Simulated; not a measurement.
# SiC (P6_3mc): V_C (site 2), q = −2

How does the lattice of SiC (P6_3mc) respond to V_C (site 2) at charge −2, and which states lie at the filling edge? The model is a cell of 108 host atoms with 1 C taken out.

Method: plane-wave PAW DFT, r2SCAN and HSE06; relaxation and single points of a defect supercell at fixed charge in a uniform background.

## (1) The structure

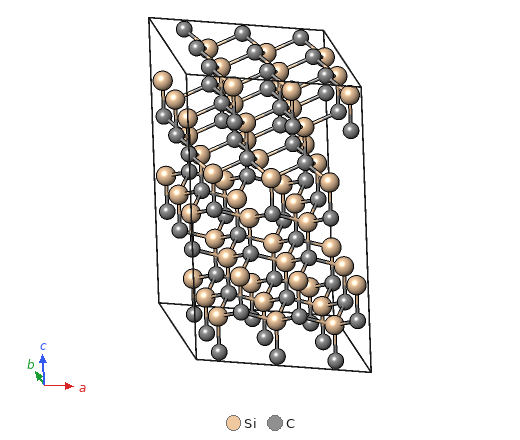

Start, viewed slightly off an axis; silicon light orange, carbon grey. Some periodic images of atoms are drawn too.

The cell holds 107 atoms: 54 Si and 53 C. Cell: a = 9.236 Å, b = 9.236 Å, c = 15.108 Å, α = 90.0°, β = 90.0°, γ = 120.0°. It derives from SiC (space group P6_3mc). Nearest the centre at fractional (0.667, 0.667, 0.374): Si62 at 1.88 Å, Si98 at 1.88 Å, Si50 at 1.88 Å, Si101 at 1.89 Å, C70 at 3.08 Å, C105 at 3.08 Å, C58 at 3.08 Å, C80 at 3.08 Å. The cell carries charge −2.

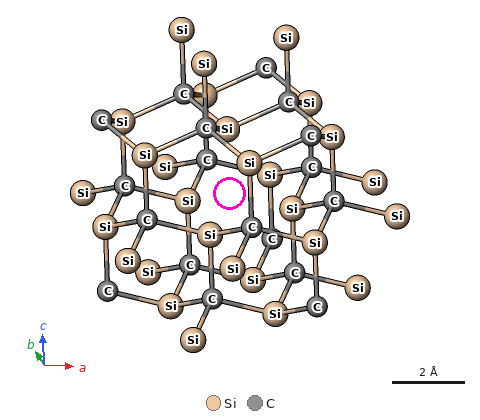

The atoms within 5 Å of the centre. A ring marks the centre wherever it is empty.

The host's dielectric constants go in as inputs: (7.09, 7.09, 7.35) for the electrons alone, (10.43, 10.43, 10.95) with the ions, computed on the host (DFPT, PBEsol, on the r2SCAN cell), and a cell off the functional's own equilibrium shifts the ionic part.

The cell's shortest repeat is 9.2 Å.

## (2) Geometry, r2SCAN

Random displacements of about 0.05 Å break the site symmetry at the start, so that the relaxation can reach a distorted minimum if there is one. Forces are taken at one point at (¼, ¼, ¼). The cell holds 2 electrons more than the neutral one, with a uniform background that keeps it neutral on the whole.

Input file qm2.relax/input.yaml:

```yaml
crystal:
  lattice:
    - [3.07866498, 0.0, 0.0]
    - [-1.53933249, 2.66620208, 0.0]
    - [0.0, 0.0, 15.1078644]
  atoms:
    - { symbol: Si, position: [0.333333, 0.666667, 0.832985] }
    - { symbol: Si, position: [0.666667, 0.333333, 0.332985] }
    - { symbol: Si, position: [0.666667, 0.333333, 0.666501] }
    - { symbol: Si, position: [0.333333, 0.666667, 0.166501] }
    - { symbol: Si, position: [0.0, 0.0, 0.499722] }
    - { symbol: Si, position: [0.0, 0.0, 0.999722] }
    - { symbol: C, position: [0.0, 0.0, 0.874367] }
    - { symbol: C, position: [0.0, 0.0, 0.374367] }
    - { symbol: C, position: [0.333333, 0.666667, 0.707997] }
    - { symbol: C, position: [0.666667, 0.333333, 0.207997] }
    - { symbol: C, position: [0.666667, 0.333333, 0.541528] }
    - { symbol: C, position: [0.333333, 0.666667, 0.041528] }
  supercell: [3, 3, 1]
  defects: [{ vacancy: 103 }]
total_charge: -2
basis:
  ecutwfc: 500
  xc_grid: 2
hamiltonian:
  xc: r2scan
  pseudopotentials: { kind: paw, paw: { folder: soft_1 } }
kpoints:
  mp_grid: { grid: [1, 1, 1], shift: [0.25, 0.25, 0.25] }
scf:
  occupations: { method: fixed }
  max_iter: 60
output:
  forces: true
  charged_corrections:
    epsilon: [7.09, 7.09, 7.35]
    static_epsilon: [10.43, 10.43, 10.95]
    defect_position: [0.666667, 0.666667, 0.374367]
relax:
  f_tol: 0.02
  max_steps: 60
  random_displacement: { amplitude: 0.05, seed: 7411 }
checkpoint:
  write: "../qm2.relax.run"
  compress: false
  write_wavefunctions: true
  write_every: 100000
```

Run with:

```sh
$ dft run input.yaml --threads 4 --pin off --max-ram 14131MiB --backend cpu --events-out ev --progress --plain --runs-dir out
```

Numbers of over 12 decimals in the logs are rounded to 6 here.

What it wrote:

```text
[... repeated set-up lines and file paths are left out, and long positions are rounded to six places ...]
Engine: dft, aarch64-unknown-linux-gnu
Pseudopotentials: kind: paw
Pseudopotential: Si, paw, valence charge 4, recommended cutoff 500 eV (meta_gga), soft_1/Si.paw
Pseudopotential: C, paw, valence charge 4, recommended cutoff 500 eV (meta_gga), soft_1/C.paw
Functional definition: r2SCAN
  parameter k0 = 0.174
  parameter k1 = 0.065
  parameter a1 = 4.9479
  exchange = r2scan_x(k0 = k0, k1 = k1, a1 = a1)
  correlation = r2scan_c
Crystal: 107 atoms, lattice volume = 1116.095 Å³
Basis set: ecut = 500 eV, 28399 PW (Γ), exchange–correlation on 144×144×240 points (8 copies of the dense FFT grid, shifted against one another)
Bands: 322, of which v1, the nominal top of the filled ones, is band 215 counted from 1 (214 counted from 0)
Symmetry: 1 space group operations
k-points: 1
Non-local potential: Si, projectors of the file, l = 0: 2, l = 1: 2, l = 2: 1
Non-local potential: C, projectors of the file, l = 0: 2, l = 1: 2, l = 2: 1
PAW form: soft (Blöchl's): semilocal exchange-correlation on the pseudo side does not see the compensation charge
PAW frozen core: Si, regenerated for the run's functional (the file was generated under x = pbe(κ = 0.804, μ = 0.219515), c = pbe(β = 0.066725))
PAW frozen core: C, regenerated for the run's functional (the file was generated under x = pbe(κ = 0.804, μ = 0.219515), c = pbe(β = 0.066725))
PAW one-centre angular grid: Si, 302 points (default); XC on 160 Gauss nodes
PAW one-centre angular grid: C, 302 points (default); XC on 219 of its mesh's 2255 points in the sphere
Initial density: superposition of atomic densities (chi_scale 0.1, normalization cell, long waves kept (reshape's long-wave potential 0.14 eV rms))
Initial wavefunctions: pseudopotential atomic-orbital guess
Functional: x = r2scan, c = r2scan; τ floored in thin density (d = 2e-4 eV/Å³)
SCF iter   1: F=—  HF=-47905.860762 eV  |F-HF|=—  |Δ(HF+E_count)|=         —  Δρ=1.29e-1  dr2=2.29e2  dr2_τ=2.67e1  ethr=3.10e-3  ⟨swp⟩=5.0  Hψ=1107  notcnv=0  defer=104
preconditioner: auto → Resta (q_TF=auto, 2.327 Å⁻¹)  ε∞=3.9  [insulator: Δε(μ)=0.208 eV  Ē_g=13.563 eV  n_scr=244 (ndim 8)  ℏωp=23.0 eV  f_vac=0.000  ε∞_Penn≈3.9]
SCF iter   2: F=—  HF=-47850.031804 eV  |F-HF|=—  |Δ(HF+E_count)|=    5.58e1  Δρ=4.76e-2  dr2=2.41e1  dr2_τ=2.60e0  ethr=3.10e-3  ⟨swp⟩=3.0  Hψ=674  notcnv=0  defer=102
SCF iter   3: F=—  HF=-47851.779407 eV  |F-HF|=—  |Δ(HF+E_count)|=    1.75e0  Δρ=1.96e-2  dr2=6.09e0  dr2_τ=9.23e-2  ethr=3.10e-3  ⟨swp⟩=3.0  Hψ=500  notcnv=0  defer=104
SCF iter   4: F=—  HF=-47852.266368 eV  |F-HF|=—  |Δ(HF+E_count)|=   4.87e-1  Δρ=1.05e-2  dr2=1.01e1  dr2_τ=5.00e-2  ethr=1.42e-3  ⟨swp⟩=3.0  Hψ=344  notcnv=0  defer=104
SCF iter   5: F=—  HF=-47851.919236 eV  |F-HF|=—  |Δ(HF+E_count)|=   3.47e-1  Δρ=3.76e-3  dr2=3.99e-1  dr2_τ=3.88e-3  ethr=1.42e-3  ⟨swp⟩=2.0  Hψ=334  notcnv=0  defer=105
SCF iter   6: F=—  HF=-47851.906346 eV  |F-HF|=—  |Δ(HF+E_count)|=   1.29e-2  Δρ=2.20e-3  dr2=2.74e-1  dr2_τ=6.56e-4  ethr=9.28e-5  ⟨swp⟩=3.0  Hψ=226  notcnv=0  defer=105
SCF iter   7: F=—  HF=-47851.891721 eV  |F-HF|=—  |Δ(HF+E_count)|=   1.46e-2  Δρ=1.81e-3  dr2=1.37e-1  dr2_τ=8.11e-4  ethr=6.37e-5  ⟨swp⟩=3.0  Hψ=226  notcnv=0  defer=105
SCF iter   8: F=—  HF=-47851.882216 eV  |F-HF|=—  |Δ(HF+E_count)|=   9.51e-3  Δρ=4.84e-4  dr2=1.49e-2  dr2_τ=9.37e-5  ethr=3.18e-5  ⟨swp⟩=2.0  Hψ=225  notcnv=0  defer=105
SCF iter   9: F=—  HF=-47851.881610 eV  |F-HF|=—  |Δ(HF+E_count)|=   6.06e-4  Δρ=2.97e-4  dr2=3.42e-3  dr2_τ=1.87e-5  ethr=3.47e-6  ⟨swp⟩=2.0  Hψ=336  notcnv=0  defer=105
SCF iter  10: F=—  HF=-47851.881033 eV  |F-HF|=—  |Δ(HF+E_count)|=   5.77e-4  Δρ=1.22e-4  dr2=6.01e-4  dr2_τ=5.42e-6  ethr=7.96e-7  ⟨swp⟩=2.0  Hψ=447  notcnv=0  defer=105
SCF iter  11: F=—  HF=-47851.881016 eV  |F-HF|=—  |Δ(HF+E_count)|=   1.78e-5  Δρ=3.34e-5  dr2=5.84e-5  dr2_τ=6.95e-7  ethr=1.40e-7  ⟨swp⟩=3.0  Hψ=405  notcnv=0  defer=105
SCF iter  12: F=—  HF=-47851.881013 eV  |F-HF|=—  |Δ(HF+E_count)|=   2.45e-6  Δρ=1.58e-5  dr2=1.62e-5  dr2_τ=1.07e-7  ethr=1.36e-8  ⟨swp⟩=2.0  Hψ=296  notcnv=0  defer=105
SCF iter  13: F=-47851.881012 eV  HF=-47851.881013 eV  |F-HF|=2.82e-7  |Δ(HF+E_count)|=   4.29e-7  Δρ=6.59e-6  dr2=8.71e-7  dr2_τ=1.56e-8  ethr=2.33e-9  ⟨swp⟩=4.0  Hψ=903  notcnv=0
SCF 1 converged in 13 iterations: F = -47851.881012 eV  dr2 = 8.71e-7
  greatest PAW one-centre occupation: 0.669 electrons in one spin orbital (limit 2), on the C atom at site 31 (counted from 0), in its partial waves of l = 0
relax step   1: F+E_penalty+E_count = -47851.88101238 eV  Δ(F+E_penalty+E_count) = +0.000e0 eV  max|allowed force component| = 2.696e0 eV/Å  Δτ_max = 0.0000 Å  (13 SCF iters, dr2 threshold 1.00e-5 eV, accepted)
[... the SCF cycles and remarks between the steps are left out from here to the last step ...]
relax step   2: F+E_penalty+E_count = -47855.12489852 eV  Δ(F+E_penalty+E_count) = -3.244e0 eV  max|allowed force component| = 1.904e0 eV/Å  Δτ_max = 0.1522 Å  (6 SCF iters, dr2 threshold 1.00e-4 eV, accepted)
relax step   3: F+E_penalty+E_count = -47856.54195977 eV  Δ(F+E_penalty+E_count) = -1.417e0 eV  max|allowed force component| = 9.857e-1 eV/Å  Δτ_max = 0.1952 Å  (6 SCF iters, dr2 threshold 1.00e-4 eV, accepted)
relax step   4: F+E_penalty+E_count = -47856.71644177 eV  Δ(F+E_penalty+E_count) = -1.745e-1 eV  max|allowed force component| = 6.513e-1 eV/Å  Δτ_max = 0.0858 Å  (5 SCF iters, dr2 threshold 1.00e-4 eV, accepted)
relax step   5: F+E_penalty+E_count = -47856.82830079 eV  Δ(F+E_penalty+E_count) = -1.119e-1 eV  max|allowed force component| = 7.258e-1 eV/Å  Δτ_max = 0.2000 Å  (5 SCF iters, dr2 threshold 1.00e-4 eV, accepted)
relax step   6: F+E_penalty+E_count = -47856.89005702 eV  Δ(F+E_penalty+E_count) = -6.176e-2 eV  max|allowed force component| = 2.491e-1 eV/Å  Δτ_max = 0.0677 Å  (5 SCF iters, dr2 threshold 1.00e-4 eV, accepted)
relax step   7: F+E_penalty+E_count = -47856.90039305 eV  Δ(F+E_penalty+E_count) = -1.034e-2 eV  max|allowed force component| = 2.239e-1 eV/Å  Δτ_max = 0.0509 Å  (5 SCF iters, dr2 threshold 7.31e-6 eV, accepted)
relax step   8: F+E_penalty+E_count = -47856.90828981 eV  Δ(F+E_penalty+E_count) = -7.897e-3 eV  max|allowed force component| = 7.167e-2 eV/Å  Δτ_max = 0.0405 Å  (5 SCF iters, dr2 threshold 5.90e-6 eV, accepted)
relax step   9: F+E_penalty+E_count = -47856.90957265 eV  Δ(F+E_penalty+E_count) = -1.283e-3 eV  max|allowed force component| = 1.542e-2 eV/Å  Δτ_max = 0.0073 Å  (4 SCF iters, dr2 threshold 5.26e-7 eV, accepted)
iter 1 solved again at ethr=1.12e-10 eV; its pass at ethr=3.10e-3 eV (dr2=4.81e-7 eV) is discarded
SCF iter   1: F=—  HF=-47856.909573 eV  |F-HF|=—  |Δ(HF+E_count)|=         —  Δρ=7.63e-6  dr2=4.81e-7  dr2_τ=4.17e-8  ethr=1.12e-10  ⟨swp⟩=1.0  Hψ=726  notcnv=0  defer=101
SCF iter   2: F=—  HF=-47856.909573 eV  |F-HF|=—  |Δ(HF+E_count)|=   1.17e-7  Δρ=4.39e-6  dr2=1.36e-7  dr2_τ=4.66e-9  ethr=1.12e-10  ⟨swp⟩=2.0  Hψ=385  notcnv=0  defer=101
SCF iter   3: F=-47856.909573 eV  HF=-47856.909573 eV  |F-HF|=2.47e-9  |Δ(HF+E_count)|=   1.01e-7  Δρ=1.17e-6  dr2=1.38e-8  dr2_τ=1.83e-9  ethr=2.33e-11  ⟨swp⟩=4.0  Hψ=881  notcnv=0
SCF 10 converged in 3 iterations: F = -47856.909573 eV  dr2 = 1.38e-8
relax step  10: F+E_penalty+E_count = -47856.90957277 eV  Δ(F+E_penalty+E_count) = -1.231e-7 eV  max|allowed force component| = 1.537e-2 eV/Å  Δτ_max = 0.0000 Å  (3 SCF iters, accepted)
NSCF: frozen V_eff on 1 k-points
the band table was solved once a step of the walk had ended and its energy, with any forces and stress, was formed, with the checks that follow a solve (1721 applications of the Hamiltonian). They found nothing against the state; [...]
iter 1 solved again at ethr=3.21e-12 eV; its pass at ethr=3.10e-3 eV (dr2=1.38e-8 eV) is discarded
SCF iter   1: F=—  HF=-47856.909573 eV  |F-HF|=—  |Δ(HF+E_count)|=         —  Δρ=1.17e-6  dr2=1.38e-8  dr2_τ=1.83e-9  ethr=3.21e-12  ⟨swp⟩=1.0  Hψ=896  notcnv=0
SCF iter   2: F=-47856.909573 eV  HF=-47856.909573 eV  |F-HF|=2.79e-9  |Δ(HF+E_count)|=   3.45e-9  Δρ=6.64e-7  dr2=3.64e-9  dr2_τ=1.42e-10  ethr=3.21e-12  ⟨swp⟩=3.0  Hψ=706  notcnv=0
SCF 11 converged in 2 iterations: F = -47856.909573 eV  dr2 = 3.64e-9
NSCF: frozen V_eff on 1 k-points
the band table was solved once a step of the walk had ended and its energy, with any forces and stress, was formed, with the checks that follow a solve (1042 applications of the Hamiltonian). They found nothing against the state; [...]
SCF converged after 2 iterations
Free energy (F): -47856.909573 eV
Harris-Foulkes:  -47856.909573 eV  (|F-HF|=2.79e-9)
Internal energy: -47856.909573 eV  (E = F + TS)
E sigma→0 (E₀):  -47856.909573 eV
Fermi energy:    10.759205 eV
--- Per-component energies (eV) ---
  E_band       = 1350.632849
  E_kinetic    = 7142.163718
  E_local      = -5131.231780  (includes V_loc(G=0)·N_el)
  E_nonlocal   = 2363.387323
  E_hartree    = 1750.735242
  E_xc         = -5447.741455
  E_vxc        = -6322.058445  (∫ρ·V_xc dr)
  E_paw        = -33373.331010  (= ΣΔE_a)
  E_vpaw       = -497.339198  (= ΣTr[D̂ρ^β])
  E_aug_tail   = 0.000805  (compensation charges beyond the density's cutoff)
  E_vtau       = 294.239931  (kinetic-family band-sum trace: ∫τ·v_τ [+ j·A + Jᵃ·Aᵃ] dr)
  E_ewald      = -15155.452012
  E_core_change = -5.440403  (= ΣΔE_core)
  E_smearing   = -0.000000  (= −TS)
  E_closure    = 0.000000  (closes the sum)
  E_deformation_potential = -35.943400  (in the stress; not in F)
  Σ components = -47856.909573   (vs F -47856.909573, Δ=0.00e0)
--- Forces (eV/Å), atoms counted from 1 ---
  atom   1  Si    -0.00010614    -0.00178794    -0.00050608
  atom   2  Si    -0.00057268    -0.00256146    -0.00101909
  [... 5 atoms left out ...]
  atom   8  C     -0.00975071    -0.00166045     0.00219182
  [... 41 atoms left out ...]
  atom  50  Si     0.00305523     0.01535331     0.00368428
  [... 7 atoms left out ...]
  atom  58  C      0.00477022     0.00160090     0.00128147
  [... 3 atoms left out ...]
  atom  62  Si    -0.00331993    -0.00561489    -0.01058929
  [... 5 atoms left out ...]
  atom  68  C     -0.00610490    -0.00161227    -0.00898953
  [... 1 atom left out ...]
  atom  70  C     -0.00947596     0.00346444    -0.01158753
  [... 9 atoms left out ...]
  atom  80  C      0.00459322    -0.00814019     0.00610576
  [... 17 atoms left out ...]
  atom  98  Si     0.00719834    -0.00915377     0.00420063
  [... 2 atoms left out ...]
  atom 101  Si     0.00422887     0.00170587    -0.00092095
  [... 3 atoms left out ...]
  atom 105  C     -0.00465080     0.00220950    -0.00019972
  [... 2 atoms left out ...]
  max |Σ_I F_I| component: 5.45e-2 eV/Å
--- Charged-cell corrections in eV (Makov–Payne, q = -2.000 e, ε = [10.430, 10.430, 10.950]) ---
  F (periodic)     = -47856.909573  (uncorrected; the corrections below are reported, never added to it)
  E_corr1          = +0.666091  (monopole, q²α_M/2ε̄L, of the cell on which ε is isotropic)
  F Makov-Payne    = -47856.243482  (F + E_corr1; no measured alignment; for a localised charge, not one spread in a band: unchecked)
  no potential alignment in this run, which stands beside a crystal: run the host's input off dft write-host-input, and read the two finished runs by dft place-levels (neither reads a slab, a wire or a sheet, whose cell leaves a vacuum)
--- Band table (eV) ---
  k-point 0: bands = ["-6.6105", "-6.2017", "-6.1278", "-6.1093", [... 314 left out ...] "17.9502", "17.9633", "18.0193", "18.0391"]
--- Relaxed structure (10 steps of the walk, 10 accepted, 0 SCFs on fresh bases) ---
  F+E_penalty+E_count = -47856.90957277 eV   max|allowed force component| = 1.537e-2 eV/Å
  atoms:
    - { symbol: Si, position: [0.111333, 0.221429, 0.832924] }
    - { symbol: Si, position: [0.222576, 0.110169, 0.333087] }
    [... 5 atoms left out ...]
    - { symbol: C, position: [0.004940, 0.006979, 0.374065] }
    [... 41 atoms left out ...]
    - { symbol: Si, position: [0.545828, 0.452651, 0.328587] }
    [... 7 atoms left out ...]
    - { symbol: C, position: [0.553715, 0.437556, 0.203392] }
    [... 3 atoms left out ...]
    - { symbol: Si, position: [0.595170, 0.737705, 0.344638] }
    [... 5 atoms left out ...]
    - { symbol: C, position: [0.336057, 0.664102, 0.376570] }
    [... 1 atom left out ...]
    - { symbol: C, position: [0.561358, 0.771393, 0.209957] }
    [... 9 atoms left out ...]
    - { symbol: C, position: [0.668701, -0.003163, 0.376488] }
    [... 17 atoms left out ...]
    - { symbol: Si, position: [0.880150, 0.787044, 0.328451] }
    [... 2 atoms left out ...]
    - { symbol: Si, position: [0.656943, 0.675655, 0.497761] }
    [... 3 atoms left out ...]
    - { symbol: C, position: [0.895386, 0.779108, 0.203311] }
    [... 2 atoms left out ...]
```

It took 5 min on 4 threads of Arm Neoverse V1, shared host; peak memory 3 GiB.

Relaxation path:

| step | energy less that of the first step (eV) | largest force component (eV/Å) |
| --- | --- | --- |
| 1 | 0.0000 | 2.6957 |
| 2 | -3.2439 | 1.9043 |
| 3 | -4.6609 | 0.9857 |
| 4 | -4.8354 | 0.6513 |
| 5 | -4.9473 | 0.7258 |
| 6 | -5.0090 | 0.2491 |
| 7 | -5.0194 | 0.2239 |
| 8 | -5.0273 | 0.0717 |
| 9 | -5.0286 | 0.0154 |
| 10 | -5.0286 | 0.0154 |

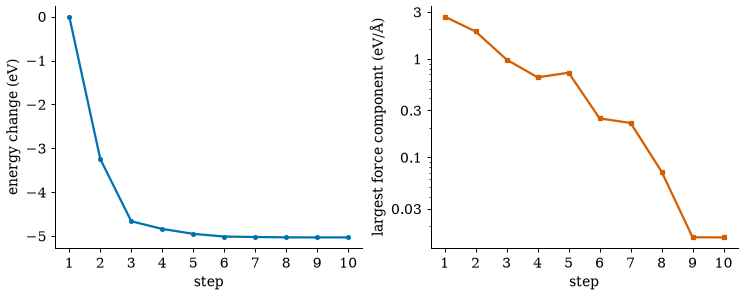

Energy and largest force along the relaxation.

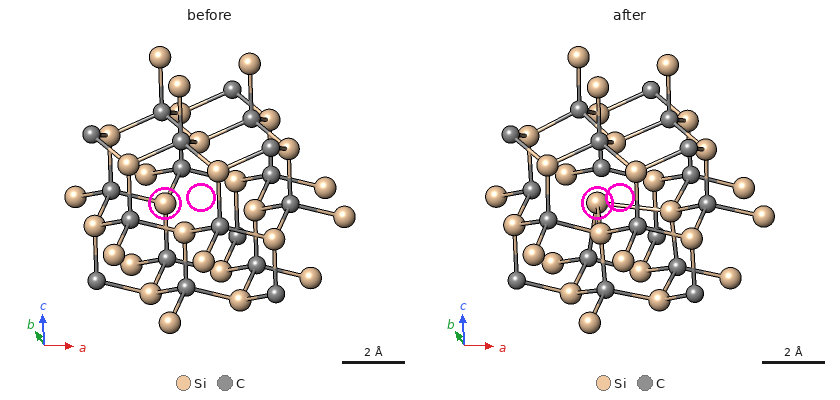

Before and after: the atoms that start within 5 Å of the centre. Si62, which moves most, is ringed if it is among them. A ring with no atom in it marks the empty centre.

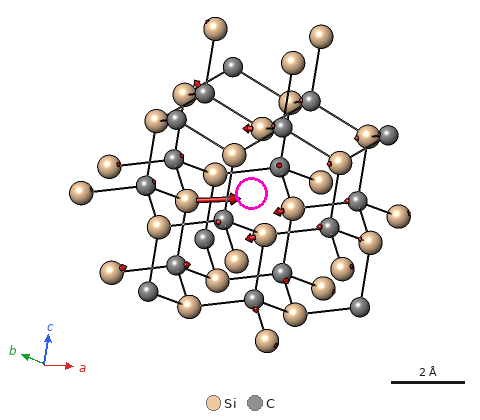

Displacements in the relaxation from the typed sites near the centre, exaggerated, the mean shift taken out; the longest in the cell stands for 0.66 Å. A ring marks the centre wherever it is empty.

The atoms that moved most (Å, from the sites as typed, ahead of the random displacement, the mean shift of all atoms taken out):

```
 atom      dx      dy      dz  length
 Si62   0.550  -0.317   0.175   0.659
 Si98  -0.124   0.078  -0.070   0.162
 Si50  -0.129   0.069  -0.068   0.161
Si101  -0.132   0.075  -0.031   0.155
  C71  -0.086   0.050   0.086   0.132
 Si64   0.080  -0.046   0.066   0.113
  C70   0.082  -0.048   0.028   0.099
 C105   0.053   0.014  -0.072   0.091
```

The largest force component ends at 0.0154 eV/Å, within the tolerance of 0.02 eV/Å. The energy fell by 5.03 eV, counted from the randomly displaced start.

The atoms nearest to the centre after the run:

```
 atom  distance (Å)
 Si62         1.225
 Si98         1.847
 Si50         1.851
Si101         1.870
  C70         2.999
  C32         3.005
  C92         3.009
  C80         3.040
  C68         3.042
 C106         3.067
  C59         3.071
```

Among the atoms that came to bonding distance: Si50–Si62 2.45 Å (from 3.08); Si98–Si62 2.45 Å (from 3.08); Si101–Si62 2.52 Å (from 3.08).

[end of part 1 of 2]

[Logs are printed without paths, hosts, clocks, repeated set-up lines and the standing remarks that a program may print on its own settings, such as how far it seeks lower states.]

[Hosts, paths, dates, database ids (printed as entryN), source tags and the programs' standing remarks are cut or masked in the printed files.]

[A defect's name tells the site on which it was built; relaxed atoms can leave that site.]

[For some hosts the program warned that the k-mesh of the response run may be too coarse for force constants and the static dielectric constant; such warnings are not shown here.]
